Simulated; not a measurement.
# Band structure of WS₂

A single layer of WS₂ with a hexagonal cell, 3.1 Å from its lowest to its highest nuclei, with a = 3.145 Å in the plane. The plot shows bands taken from a PBEsol calculation by the program (a plane-wave cutoff of 600 eV and 10 × 10 × 1 k-points). Zero is the top of the valence band.

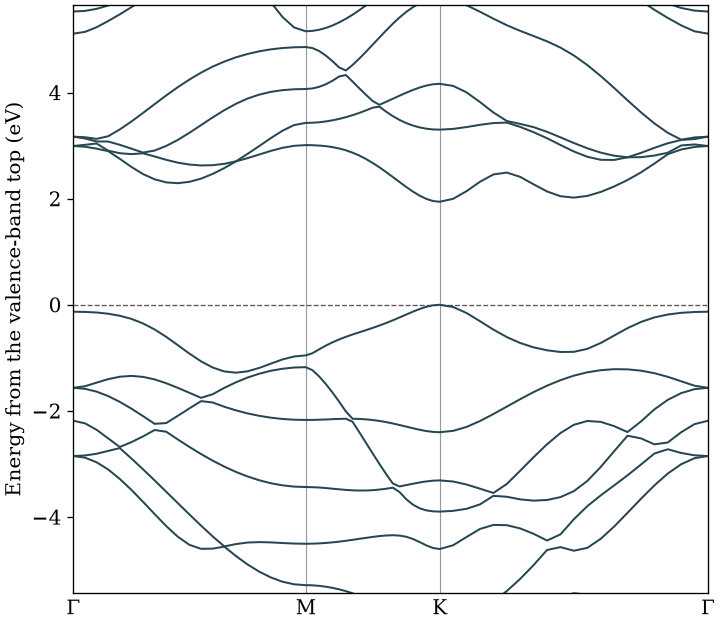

**Where on the path is the highest filled state?** At K.

**Where is the bottom of the conduction band?** At K.

**Is the gap on this path direct, and how large is it?** Direct, 1.94 eV.

PBEsol as a rule gives too small a gap, so the measured one is probably larger. Spin–orbit coupling is left out.

Cost of the run (SCF, optical response and bands, PBEsol, WS2, 3 atoms, k-mesh 10×10×1, cutoff 600 eV, dense mesh 21×21×1): 29 s of wall time on 4 threads of Intel Xeon Platinum 8488C (Sapphire Rapids), shared host.
